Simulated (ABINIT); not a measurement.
# Band structure of CsSnI₃

CsSnI₃ (space group Pm3̄m, No. 221), a = 6.286 Å. The plot shows bands computed with PBE in ABINIT (a plane-wave cutoff of 1034 eV). Dots are the computed points. Zero is the top of the valence band.

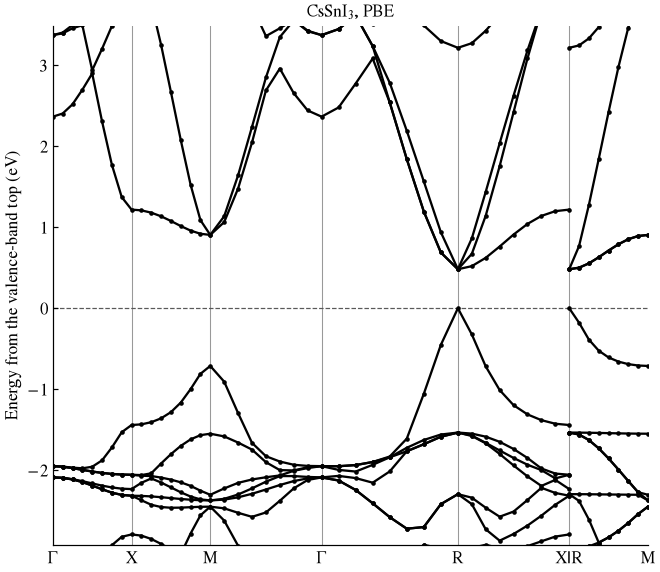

Both band edges lie at R on this path. The smallest gap on the path, 0.48 eV, is a vertical one to within 0.01 eV. Spin–orbit coupling is left out; with I and Sn in the crystal it would split and shift some of these bands, gaps included. The run says nothing on whether this crystal structure is the stable one.

Wall times in the study that this comes from, which may hold more runs than are used here (ABINIT, PBE, CsSnI3, 5 atoms, cutoff 38 Ha), all on 8 MPI ranks of Intel Xeon Platinum 8488C (Sapphire Rapids), shared host:

| run | k-mesh | wall time |
| --- | --- | --- |
| SCF | 4×4×4 | 3.3 min |
| bands | – | 5.1 min |

Each time is that of one step. Some steps read the files of earlier runs, which need not all be listed here.
